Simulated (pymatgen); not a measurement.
# Which form of LiTiO₂?

LiTiO₂ is shown here in two structures: trigonal R3̄m with a = 2.916 Å and c = 15.035 Å, and trigonal R3m with a = 2.917 Å and c = 15.678 Å; both cells were computed by DFT. Both patterns are computed, not measured: kinematic X-ray intensities for X-rays of 0.6887 Å from 0° to 30°, with the atoms at rest and neutral spherical atoms. Lines under 2 % of the strongest are left out.

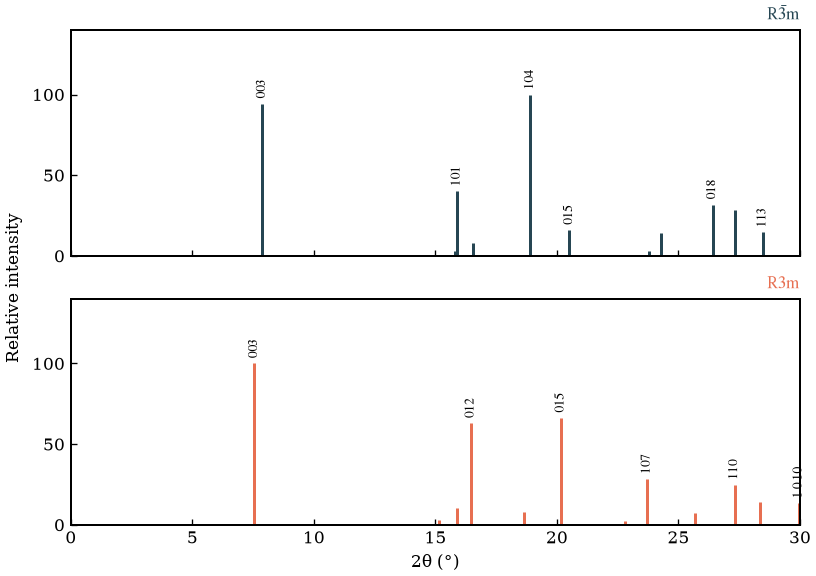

A line at 26.40° (32 %) points to R3̄m: R3m has none within 0.6° of it. The R3̄m form takes 9.2 Å³ an atom, the R3m form 9.6 Å³. The simulation doesn't tell which of the two is stable.

What the underlying runs cost (pymatgen, X-ray powder pattern, LiTiO2): 2 runs, 1.9 s each, on 1 thread of Arm Neoverse N1, shared host.
